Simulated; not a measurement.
# ZnO (P6_3mc): relaxation for a chemical potential

Aim: the relaxed structure and energy per atom of ZnO (P6_3mc), a reference for formation energies.

Main program and level: unnamed code; plane-wave PAW DFT, r2SCAN; relaxation of a reference phase for chemical potentials; PAW set soft_1.

The experiments to compare with:

For ZnO, wurtzite (polycrystalline, from oxalate precursor, 298 K), “Local structures of polar wurtzites Zn1-xMgxO studied by Raman and 67Zn/25Mg NMR spectroscopies and by total neutron scattering” (2008, arxiv:0808.0492) gives, by time-of-flight neutron powder diffraction: lattice constant a (a, Rietveld) 3.24945 ± 1e-05 Å; lattice constant c (c, Rietveld) 5.20574 ± 3e-05 Å.

## Step 1: The structure

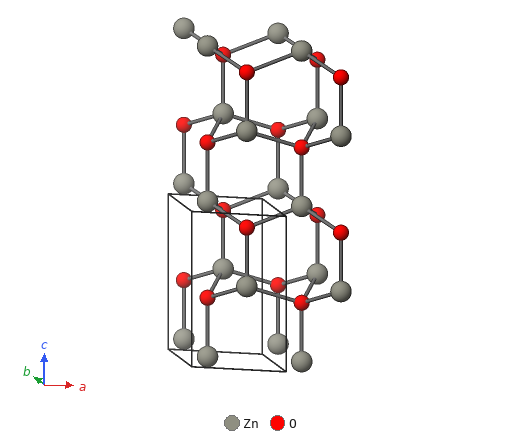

The starting structure, seen slightly off an axis (zinc grey, oxygen red). 2×2×2 cells are drawn. Some periodic images of atoms are drawn too.

## Step 2: Reference phase

Lattice and positions are set free, within the symmetry that the program keeps.

File r2scan/input.yaml:

```yaml
crystal:
  lattice:
    - [3.237351, 0.0, 0.0]
    - [-1.6186755, 2.8036282, 0.0]
    - [0.0, 0.0, 5.2220613]
  atoms:
    - { symbol: Zn, position: [0.66666667, 0.33333333, 0.5005917] }
    - { symbol: Zn, position: [0.33333333, 0.66666667, 0.0005917] }
    - { symbol: O, position: [0.66666667, 0.33333333, 0.8797183] }
    - { symbol: O, position: [0.33333333, 0.66666667, 0.3797183] }
basis:
  ecutwfc: 500
  xc_grid: 2
hamiltonian:
  xc: r2scan
  pseudopotentials: { kind: paw, paw: { folder: soft_1 } }
kpoints:
  mp_grid: { grid: [9, 9, 5] }
scf:
  occupations: { method: fermi_dirac, width: 0.01 }
  max_iter: 150
output:
  forces: true
  stress: true
relax:
  f_tol: 0.01
  max_steps: 60
  cell: {}
checkpoint:
  write: "../r2scan.run"
  compress: false
  write_wavefunctions: false
  write_every: 100000
```

On the command line:

```sh
> dft run input.yaml --threads 4 --pin off --max-ram 6594MiB --backend cpu --events-out ev --progress --plain --runs-dir out
```

Numbers of over 12 decimals in the logs are rounded to 6 here.

The program printed:

```text
[... repeated set-up lines and file paths are left out, and long positions are rounded to six places ...]
Engine: dft, aarch64-unknown-linux-gnu
Pseudopotentials: kind: paw
Pseudopotential: Zn, paw, valence charge 12, recommended cutoff 500 eV (meta_gga), soft_1/Zn.paw
Pseudopotential: O, paw, valence charge 6, recommended cutoff 500 eV (meta_gga), soft_1/O.paw
Functional definition: r2SCAN
  parameter k0 = 0.174
  parameter k1 = 0.065
  parameter a1 = 4.9479
  exchange = r2scan_x(k0 = k0, k1 = k1, a1 = a1)
  correlation = r2scan_c
Crystal: 4 atoms, lattice volume = 47.397 Å³
Basis set: ecut = 500 eV, 1177 PW (Γ), exchange–correlation on 48×48×80 points (8 copies of the dense FFT grid, shifted against one another)
Bands: 22, of which v1, the nominal top of the filled ones, is band 18 counted from 1 (17 counted from 0)
Symmetry: 12 space group operations
Space group: P63mc (ITA 186), of the structure as read, at distance tolerance 3.6e-5 Å
k-points: 36 of 405 (time reversal used)
Non-local potential: Zn, projectors of the file, l = 0: 2, l = 1: 2, l = 2: 3, l = 3: 1
Non-local potential: O, projectors of the file, l = 0: 2, l = 1: 2, l = 2: 1
PAW form: soft (Blöchl's): semilocal exchange-correlation on the pseudo side does not see the compensation charge
PAW frozen core: Zn, regenerated for the run's functional (the file was generated under x = pbe(κ = 0.804, μ = 0.219515), c = pbe(β = 0.066725))
PAW frozen core: O, regenerated for the run's functional (the file was generated under x = pbe(κ = 0.804, μ = 0.219515), c = pbe(β = 0.066725))
PAW one-centre angular grid: Zn, 590 points (default); XC on 160 Gauss nodes
PAW one-centre angular grid: O, 302 points (default); XC on 160 Gauss nodes
Initial density: superposition of atomic densities (chi_scale 0.1, normalization cell, long waves kept (reshape's long-wave potential 0.00 eV rms))
Initial wavefunctions: pseudopotential atomic-orbital guess
Functional: x = r2scan, c = r2scan; τ floored in thin density (d = 2e-4 eV/Å³)
SCF iter   1: F=—  HF=-7790.854705 eV  |F-HF|=—  |Δ(HF+E_count)|=         —  Δρ=1.24e-1  dr2=3.83e0  dr2_τ=8.65e-2  ethr=3.10e-3  ⟨swp⟩=6.1  Hψ=4109  notcnv=0
preconditioner: auto → Resta (q_TF=auto, 2.606 Å⁻¹)  ε∞=5.7  [insulator: Δε(μ)=1.673 eV  Ē_g=14.865 eV  σ=0.010 eV  W_gap=1.00  n_scr=22 (ndim 8)  ℏωp=32.4 eV  f_vac=0.000  D(μ)=0.00/eV (n_scr^D=0)  ε∞_Penn≈5.7]
SCF iter   2: F=—  HF=-7789.894044 eV  |F-HF|=—  |Δ(HF+E_count)|=   9.61e-1  Δρ=3.01e-2  dr2=3.58e-1  dr2_τ=1.73e-2  ethr=3.10e-3  ⟨swp⟩=3.0  Hψ=1935  notcnv=0
SCF iter   3: F=—  HF=-7789.853839 eV  |F-HF|=—  |Δ(HF+E_count)|=   4.02e-2  Δρ=2.15e-2  dr2=1.72e-1  dr2_τ=3.93e-3  ethr=9.95e-4  ⟨swp⟩=2.0  Hψ=1800  notcnv=0
SCF iter   4: F=—  HF=-7789.854138 eV  |F-HF|=—  |Δ(HF+E_count)|=   3.00e-4  Δρ=8.19e-3  dr2=1.49e-2  dr2_τ=5.78e-4  ethr=4.78e-4  ⟨swp⟩=2.7  Hψ=1546  notcnv=0
SCF iter   5: F=—  HF=-7789.865403 eV  |F-HF|=—  |Δ(HF+E_count)|=   1.13e-2  Δρ=3.06e-3  dr2=3.93e-3  dr2_τ=1.63e-4  ethr=4.15e-5  ⟨swp⟩=2.9  Hψ=1865  notcnv=0
SCF iter   6: F=—  HF=-7789.864425 eV  |F-HF|=—  |Δ(HF+E_count)|=   9.78e-4  Δρ=1.40e-3  dr2=4.71e-4  dr2_τ=9.61e-6  ethr=1.09e-5  ⟨swp⟩=2.6  Hψ=1564  notcnv=0
SCF iter   7: F=—  HF=-7789.864534 eV  |F-HF|=—  |Δ(HF+E_count)|=   1.09e-4  Δρ=3.38e-4  dr2=3.58e-5  dr2_τ=1.53e-6  ethr=1.31e-6  ⟨swp⟩=2.0  Hψ=1511  notcnv=0
SCF iter   8: F=—  HF=-7789.864531 eV  |F-HF|=—  |Δ(HF+E_count)|=   3.05e-6  Δρ=5.25e-5  dr2=1.06e-6  dr2_τ=1.52e-8  ethr=9.95e-8  ⟨swp⟩=2.0  Hψ=1361  notcnv=0
SCF iter   9: F=-7789.864531 eV  HF=-7789.864531 eV  |F-HF|=1.68e-9  |Δ(HF+E_count)|=   1.91e-7  Δρ=7.57e-6  dr2=2.05e-8  dr2_τ=1.22e-9  ethr=2.78e-10  ⟨swp⟩=3.2  Hψ=3586  notcnv=0
SCF 1 converged in 9 iterations: F = -7789.864531 eV  dr2 = 2.05e-8
  greatest PAW one-centre occupation: 0.987 electrons in one spin orbital (limit 2), on the Zn atom at site 0 (counted from 0), in its partial waves of l = 2
relax step   1: F+E_penalty+E_count = -7789.86453089 eV  Δ(F+E_penalty+E_count) = +0.000e0 eV  max|allowed force component| = 6.142e-3 eV/Å  Δτ_max = 0.0000 Å  P = -0.499 GPa  Ω = 47.397 Å³  (9 SCF iters, dr2 threshold 1.00e-7 eV, accepted)
[... the SCF cycles and remarks between the steps are left out from here to the last step ...]
relax step   2: F+E_penalty+E_count = -7789.86481983 eV  Δ(F+E_penalty+E_count) = -2.889e-4 eV  max|allowed force component| = 6.292e-3 eV/Å  Δτ_max = 0.0004 Å  P = -0.235 GPa  Ω = 47.313 Å³  energy of the carried Pulay correction = +8.106e-5 eV  (4 SCF iters, dr2 threshold 4.00e-7 eV, accepted)
relax step   3: F+E_penalty+E_count = -7789.86495829 eV  Δ(F+E_penalty+E_count) = -1.385e-4 eV  max|allowed force component| = 4.084e-3 eV/Å  Δτ_max = 0.0005 Å  P = +0.007 GPa  Ω = 47.236 Å³  energy of the carried Pulay correction = +1.550e-4 eV  (5 SCF iters, dr2 threshold 1.39e-7 eV, accepted)
Initial wavefunctions: pseudopotential atomic-orbital guess (no wavefunctions were taken with the density)
iter 1 solved again at ethr=1.64e-7 eV; its pass at ethr=3.10e-3 eV (dr2=5.92e-5 eV) is discarded
SCF iter   1: F=—  HF=-7789.864796 eV  |F-HF|=—  |Δ(HF+E_count)|=         —  Δρ=2.18e-5  dr2=1.04e-7  dr2_τ=2.48e-8  ethr=1.64e-7  ⟨swp⟩=3.1  Hψ=6479  notcnv=0
SCF iter   2: F=—  HF=-7789.864797 eV  |F-HF|=—  |Δ(HF+E_count)|=   5.92e-7  Δρ=1.25e-5  dr2=2.80e-8  dr2_τ=3.99e-9  ethr=2.90e-10  ⟨swp⟩=2.2  Hψ=1467  notcnv=0
SCF iter   3: F=—  HF=-7789.864797 eV  |F-HF|=—  |Δ(HF+E_count)|=  2.33e-10  Δρ=3.77e-6  dr2=3.44e-9  dr2_τ=6.37e-10  ethr=7.78e-11  ⟨swp⟩=2.0  Hψ=1437  notcnv=0
SCF iter   4: F=—  HF=-7789.864797 eV  |F-HF|=—  |Δ(HF+E_count)|=  5.46e-10  Δρ=7.11e-7  dr2=2.45e-10  dr2_τ=9.52e-12  ethr=9.57e-12  ⟨swp⟩=2.1  Hψ=1274  notcnv=0
SCF iter   5: F=—  HF=-7789.864797 eV  |F-HF|=—  |Δ(HF+E_count)|=  2.76e-10  Δρ=9.34e-7  dr2=2.55e-10  dr2_τ=9.41e-12  ethr=1.00e-12  ⟨swp⟩=5.0  Hψ=3432  notcnv=0
SCF iter   6: F=-7789.864797 eV  HF=-7789.864797 eV  |F-HF|=7.28e-12  |Δ(HF+E_count)|=  3.73e-11  Δρ=2.41e-7  dr2=2.47e-11  dr2_τ=1.29e-12  ethr=1.00e-12  ⟨swp⟩=3.8  Hψ=3845  notcnv=0
SCF 4 converged in 6 iterations: F = -7789.864797 eV  dr2 = 2.47e-11
relax step   4: F+E_penalty+E_count = -7789.86479674 eV  Δ(F+E_penalty+E_count) = +1.616e-4 eV  max|allowed force component| = 4.106e-3 eV/Å  Δτ_max = 0.0000 Å  P = +0.006 GPa  Ω = 47.236 Å³  stress off target by 2.35e-2 GPa  SCF on the basis re-selected at this cell (its energy is not comparable with the rows above)  (6 SCF iters)
basis re-selected at this cell: Δ(F+E_penalty+E_count) = +1.616e-4 eV, ΔP = -0.000 GPa vs the last step (what re-selecting the basis moved, of the pressure what is left beyond the Pulay correction that the steps carried, after the strain that the cell walked [...]
SCF converged after 6 iterations
Free energy (F): -7789.864797 eV
Harris-Foulkes:  -7789.864797 eV  (|F-HF|=7.28e-12)
Internal energy: -7789.864797 eV  (E = F + TS)
E sigma→0 (E₀):  -7789.864797 eV
Fermi energy:    7.539145 eV
--- Per-component energies (eV) ---
  E_band       = 47.852480
  E_kinetic    = 629.976088
  E_local      = -4446.294255  (includes V_loc(G=0)·N_el)
  E_nonlocal   = 1767.652784
  E_hartree    = 1676.907568
  E_xc         = -280.241427
  E_vxc        = -304.724747  (∫ρ·V_xc dr)
  E_paw        = -4167.122648  (= ΣΔE_a)
  E_vpaw       = -970.520574  (= ΣTr[D̂ρ^β])
  E_aug_tail   = 0.000657  (compensation charges beyond the density's cutoff)
  E_vtau       = 17.947472  (kinetic-family band-sum trace: ∫τ·v_τ [+ j·A + Jᵃ·Aᵃ] dr)
  E_ewald      = -2970.314448
  E_core_change = -0.429116  (= ΣΔE_core)
  E_smearing   = -0.000000  (= −TS)
  E_closure    = -0.000000  (closes the sum)
  Σ components = -7789.864797   (vs F -7789.864797, Δ=0.00e0)
--- Forces (eV/Å), atoms counted from 1 ---
  atom   1  Zn     0.00000000    -0.00000000    -0.00374647
  atom   2  Zn    -0.00000000     0.00000000    -0.00374647
  atom   3  O      0.00000000     0.00000000     0.00446474
  atom   4  O      0.00000000    -0.00000000     0.00446474
  max |Σ_I F_I| component: 1.44e-3 eV/Å
--- Stress (GPa, compression-positive) ---
       -0.002398      -0.000000      -0.000000
       -0.000000      -0.002398      -0.000000
       -0.000000      -0.000000       0.023509
  P = ⅓ Tr σ = 0.0062 GPa (0.062 kbar)
--- Relaxed structure (3 steps of the walk, 3 accepted, 1 SCFs on fresh bases) ---
  F+E_penalty+E_count = -7789.86479674 eV   max|allowed force component| = 4.106e-3 eV/Å   (the final SCF, on the basis selected at the relaxed cell)
  cell:  # Å, volume = 47.2357 Å³
    - [3.234909, 0, 0]
    - [-1.617455, 2.801514, 0]
    - [0.0, 0.0, 5.212129]
  atoms:
    - { symbol: Zn, position: [0.666667, 0.333333, 0.500415] }
    - { symbol: Zn, position: [0.333333, 0.666667, 0.000415] }
    - { symbol: O, position: [0.666667, 0.333333, 0.879895] }
    - { symbol: O, position: [0.333333, 0.666667, 0.379895] }
```

Run time: 6.7 s. Hardware: 4 threads of Arm Neoverse V2, shared host; peak memory 0.41 GiB; 25 s of CPU time.

The steps of the relaxation:

| step | energy less that of the first step (eV) | largest force component (eV/Å) | pressure (GPa) | volume (Å³) |
| --- | --- | --- | --- | --- |
| 1 | 0.0000 | 0.0061 | -0.50 | 47.40 |
| 2 | -0.0003 | 0.0063 | -0.24 | 47.31 |
| 3 | -0.0004 | 0.0041 | 0.01 | 47.24 |
| 4* | -0.0003 | 0.0041 | 0.01 | 47.24 |

Relaxation steps marked * repeat the geometry before them on a plane-wave basis chosen anew for their cell, so energy and pressure can jump there.

The run keeps the 12 symmetry operations that it works with, so distortions that break them were not tested.

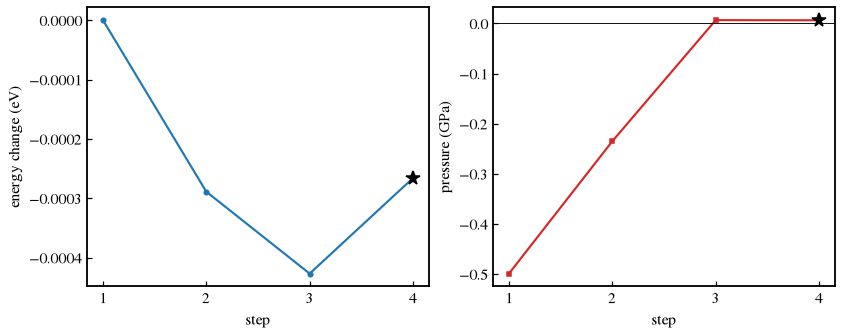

Energy and pressure along the relaxation. Stars mark steps on a basis chosen anew.

| conventional cell, symmetrised | before | after | change |
| --- | --- | --- | --- |
| a (Å) | 3.237 | 3.235 | -0.1 % |
| b (Å) | 3.237 | 3.235 | -0.1 % |
| c (Å) | 5.222 | 5.212 | -0.2 % |
| volume (Å³/atom) | 11.85 | 11.81 | -0.3 % |

Final coordinates:

```xyz
4
Lattice="3.2349 0.0000 0.0000 -1.6175 2.8015 0.0000 0.0000 0.0000 5.2121" Properties=species:S:1:pos:R:3 pbc="T T T"
Zn    1.6175    0.9338    2.6082
Zn    0.0000    1.8677    0.0022
O     1.6175    0.9338    4.5861
O     0.0000    1.8677    1.9801
```

Numbers from this step:

| Property | Result |
| --- | --- |
| energy per atom on the program's zero | -1947.4662 eV |

The cell shrank by 0.3 % in volume.

## Step 3: Results

| Item | Value |
| --- | --- |
| formation energy from Zn (hcp) and O (O2 molecule) | -1.633 eV/atom |
| volume per atom, start and end | 11.85 and 11.81 Å³ |
| cell vectors at the end, lengths | 3.235, 3.235, 5.212 Å |

**Reading.** The cell shrank by 0.3 % in volume. The energy per atom is on the program's own zero and has a meaning only in differences between runs alike.

Calculation against experiment:

| quantity | measured | r2SCAN |
| --- | --- | --- |
| lattice constant a (Å) | 3.24945 | 3.235 (-0.4 %) |
| lattice constant c (Å) | 5.20574 | 5.212 (+0.1 %) |

Measured values from arxiv:0808.0492 (2008).

**Verdict.** The lattice constant a is off by -0.4 %: good agreement. The lattice constant c is off by +0.1 %: good agreement. The grades are ours: good and fair within 0.7 and 1.5 % for the lattice constant a and 0.8 and 2 % for the lattice constant c. For lattice constants the calculation has a static lattice, without zero-point motion or thermal expansion (measured at up to 298 K).

[Logs are printed without paths, hosts, clocks, repeated set-up lines and the standing remarks that a program may print on its own settings, such as how far it seeks lower states.]

[Elemental Th, Pa, Ac and Ra were run at their measured lattice, without relaxation.]

[Hosts, paths, dates, database ids (printed as entryN), source tags and the programs' standing remarks are cut or masked in the printed files.]
